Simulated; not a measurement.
# Neighbours in BaHg, shell by shell

BaHg (space group Pm3̄m, No. 221), a = 4.020 Å. Cell and atoms were relaxed with LDA.

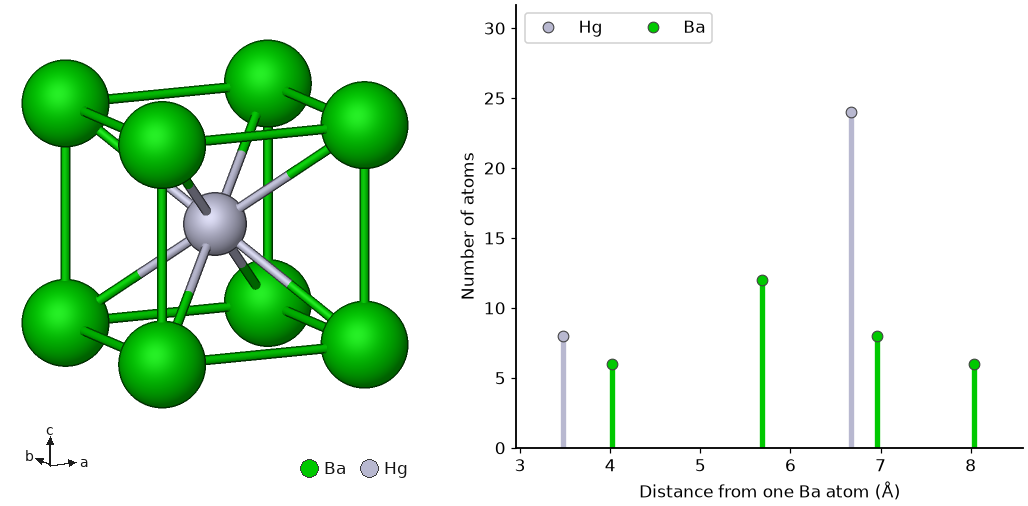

Counting outward from one Ba, the atoms come in shells: 8 Hg at 3.48 Å, 6 Ba at 4.02 Å, 12 Ba at 5.69 Å and 24 Hg at 6.67 Å. A pair distribution function has its peaks at these distances, each broadened by the atoms' motion. The nearest other Ba atoms lie 4.02 Å away, 1.15 times as far as the first shell.

| distance (Å) | element | atoms |
| --- | --- | --- |
| 3.482 | Hg | 8 |
| 4.020 | Ba | 6 |
| 5.685 | Ba | 12 |
| 6.667 | Hg | 24 |
| 6.963 | Ba | 8 |
| 8.041 | Ba | 6 |

The structure is taken as given: this run doesn't tell whether it is the form that the compound takes at room conditions.

Measured cost: 8.9 s on 1 thread of Intel Xeon Platinum 8488C (Sapphire Rapids), shared host (cell relaxation, LDA, BaHg, 2 atoms, k-mesh 9×9×9, cutoff 420 eV).
